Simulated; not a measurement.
## Sn: 7 runs along one coordinate

System: Sn (1 atom in the cell).
Method: Kohn-Sham DFT of a periodic cell, PBEsol, built-in PAW, no spin polarisation.

The 7 runs differ only in the geometry, by a strain of the cell at fixed fractional positions. Against run 4, the strain is εxy = η. The structure derives from a Materials Project entry.

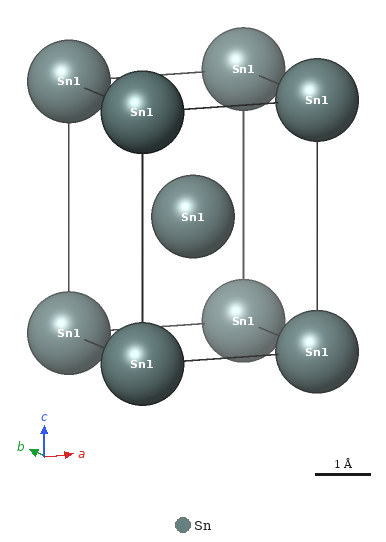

Figure 1. The structure of run 4 (spheres-only view of the cell 2 times as large as that of the calculation, set on its symmetry axes, seen slightly off an axis; atoms are numbered from 1 in the order of the input).

**Input of run 4**
```yaml
crystal:
  lattice:
    - [-1.726539, 1.775547, 2.338342]
    - [1.726539, -1.775547, 2.338342]
    - [1.726539, 1.775547, -2.338342]
  atoms:
    - { symbol: Sn, position: [0.0, 0.0, 0.0] }
hamiltonian:
  xc: pbesol
  pseudopotentials: { kind: paw }
kpoints:
  mp_grid: { grid: [9, 9, 9] }
scf:
  occupations: { method: fermi_dirac, width: 0.05 }
output:
  forces: true
  stress: true
  eigenvalues: true
```

Command:
```bash
dft run input.yaml --threads 2 --pin off --max-ram 5632MiB --backend cpu --events-out ev --progress --plain --runs-dir out
```

Run 5 differs from it as follows:
```diff
-    - [-1.726539, 1.775547, 2.338342]
-    - [1.726539, -1.775547, 2.338342]
-    - [1.726539, 1.775547, -2.338342]
+    - [-1.717661265, 1.766914305, 2.338342]
+    - [1.717661265, -1.766914305, 2.338342]
+    - [1.735416735, 1.784179695, -2.338342]
```

**Results, with one run withheld**

| run | strain parameter η (%) | free energy per atom, from the lowest run given (meV) | pressure (GPa) |
| --- | --- | --- | --- |
| 1 | −2.0000 | 1.68 | −3.41 |
| 2 | −1.0000 | 0.55 | −3.38 |
| 3 | −0.5000 | 0.15 | −3.37 |
| 4 | 0.0000 | 0.00 | −3.37 |
| 5 | 0.5000 | ? | ? |
| 6 | 1.0000 | 0.55 | −3.38 |
| 7 | 2.0000 | 1.68 | −3.41 |

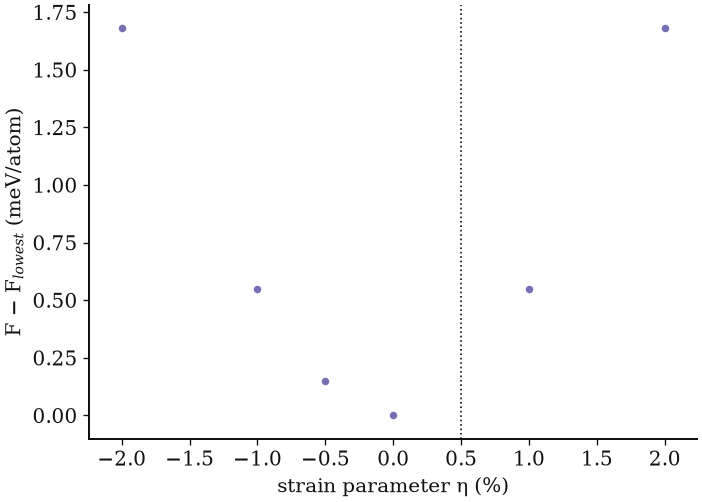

Figure 2. Free energy per atom of the runs given; the dotted line marks run 5.

Fit the runs given and predict run 5.

A cubic polynomial in the coordinate, fitted to the 6 runs given, misses them by at most 0.08 meV per atom. With x = η + 0.0833, it reads F = 0.080093 − 0.057131 x + 0.40515 x² − 0.0026734 x³ (meV per atom). At run 5 it gives 0.18 meV per atom, and the run itself gives 0.15. The fit has its minimum at η = −0.0127 %.

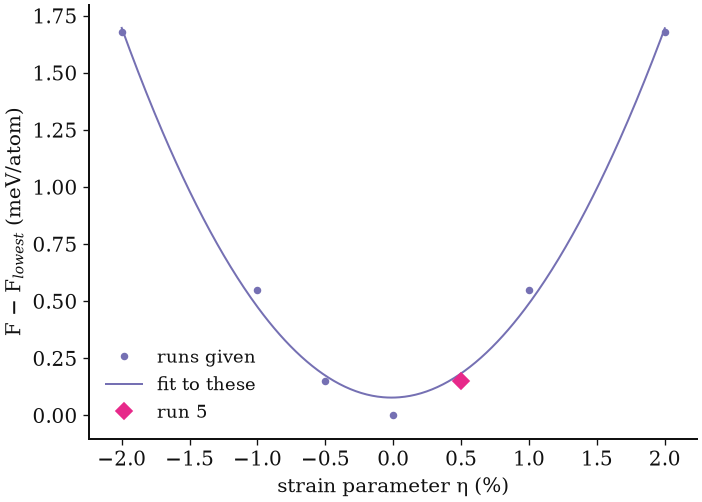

Figure 3. The fit and the withheld run.

**Output, shortened to warnings, some set-up lines, iterations and results (run 5)**
```
Basis set: ecut = 420 eV, 557 PW (Γ), exchange–correlation on 48×48×48 points (8 copies of the dense FFT grid, shifted against one another)
Symmetry: 4 space group operations
k-points: 205 of 729
Initial density: superposition of atomic densities (neutral atoms: chi_scale 0, normalization atom), corrected by the library's trained network
[...]
SCF iter   1: F=—  HF=-5949.739070 eV  |F-HF|=—  |Δ(HF+E_count)|=         —  Δρ=2.96e-3  dr2=1.22e-3  ethr=1.77e-3  ⟨swp⟩=5.8  Hψ=13676  notcnv=0
SCF iter   2: F=—  HF=-5949.738014 eV  |F-HF|=—  |Δ(HF+E_count)|=   1.06e-3  Δρ=1.40e-3  dr2=3.00e-4  ethr=8.75e-6  ⟨swp⟩=2.0  Hψ=4202  notcnv=0
SCF iter   3: F=—  HF=-5949.737912 eV  |F-HF|=—  |Δ(HF+E_count)|=   1.01e-4  Δρ=1.27e-4  dr2=6.67e-6  ethr=2.14e-6  ⟨swp⟩=2.2  Hψ=3471  notcnv=0
SCF iter   4: F=—  HF=-5949.737909 eV  |F-HF|=—  |Δ(HF+E_count)|=   3.16e-6  Δρ=1.21e-4  dr2=4.28e-6  ethr=4.76e-8  ⟨swp⟩=2.0  Hψ=3664  notcnv=0
SCF iter   5: F=—  HF=-5949.737907 eV  |F-HF|=—  |Δ(HF+E_count)|=   2.56e-6  Δρ=3.72e-5  dr2=4.57e-7  ethr=3.06e-8  ⟨swp⟩=2.6  Hψ=3907  notcnv=0
SCF iter   6: F=-5949.737906 eV  HF=-5949.737906 eV  |F-HF|=3.40e-8  |Δ(HF+E_count)|=   2.94e-7  Δρ=8.27e-6  dr2=2.54e-8  ethr=7.14e-10  ⟨swp⟩=6.2  Hψ=10854  notcnv=0
SCF 1 converged in 6 iterations: F = -5949.737906 eV  dr2 = 2.54e-8
SCF converged after 6 iterations
Free energy (F): -5949.737906 eV
Harris-Foulkes:  -5949.737906 eV  (|F-HF|=3.40e-8)
Internal energy: -5949.734370 eV  (E = F + TS)
E sigma→0 (E₀):  -5949.736138 eV
Entropy (-TS):   -0.003536 eV (-3.536 meV/atom)
Fermi energy:    9.981312 eV
--- Per-component energies (eV) ---
  E_band       = -92.168853
  E_kinetic    = 185.649525
  E_local      = -862.800360  (includes V_loc(G=0)·N_el)
  E_nonlocal   = -31.035315
  E_hartree    = 532.122283
  E_xc         = -379.440075
  E_vxc        = -96.937784  (∫ρ·V_xc dr)
  E_paw        = -4062.988616  (= ΣΔE_a)
  E_vpaw       = -351.296806  (= ΣTr[D̂ρ^β])
  E_aug_tail   = -0.000000  (compensation charges beyond the density's cutoff)
  E_ewald      = -1331.526652
  E_core_change = 0.284840  (= ΣΔE_core)
  E_smearing   = -0.003536  (= −TS)
  E_closure    = 0.000000  (closes the sum)
  Σ components = -5949.737906   (vs F -5949.737906, Δ=0.00e0)
--- Forces (eV/Å), atoms counted from 1 ---
  atom   1  Sn     0.00000000     0.00000000     0.00000000
  max |Σ_I F_I| component: 0.00e0 eV/Å
--- Stress (GPa, compression-positive) ---
       -3.512733      -0.179115      -0.000000
       -0.179115      -4.461190       0.000000
       -0.000000       0.000000      -2.146533
  P = ⅓ Tr σ = -3.3735 GPa (-33.735 kbar)
```

Cost: 7 timed runs behind this (PBEsol single point) took 1.3 to 2.6 s of wall time each (median 2 s), on 2 threads of Arm Neoverse V1. The hosts were shared with other jobs. The program was a development build.
